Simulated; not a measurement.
# Electron–phonon coupling in LuH₂

LuH₂ in the cubic space group Fm3̄m, a = 4.958 Å. Computed with PBEsol: phonons by linear response on 4 × 4 × 4 wavevectors and couplings interpolated to a 24 × 24 × 24 mesh, at the computed lattice constants.

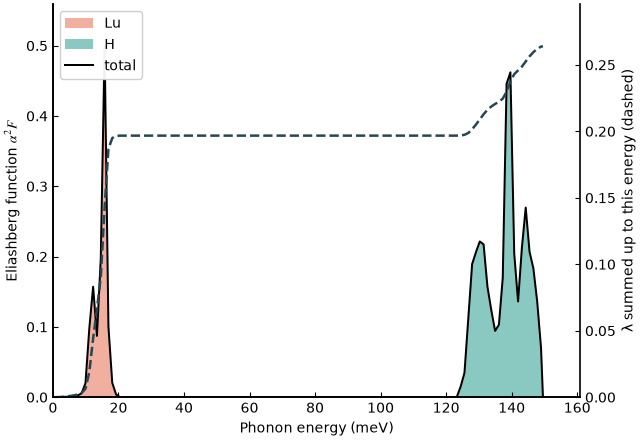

α²F counts the phonons at each energy, weighted by how strongly they scatter electrons at the Fermi level; λ is twice the integral of α²F(ω)/ω. The dashed line ends at λ = 0.26. Half of it comes from phonons under 15.5 meV. Lu accounts for 74 % of λ. The logarithmic mean of the phonon energies, weighted by the coupling, is 25.1 meV. The density of states at the Fermi level is 0.29 per eV, spin and cell.

Measured cost: 45 s on 1 × NVIDIA GB200 (shared by up to 2 runs) with 16 threads of Arm Neoverse V2, shared host (DFPT phonons and electron-phonon coupling, PBEsol, LuH2, 3 atoms, k-mesh 20×20×20, cutoff 420 eV, q-mesh 4×4×4, dense mesh 24×24×24).
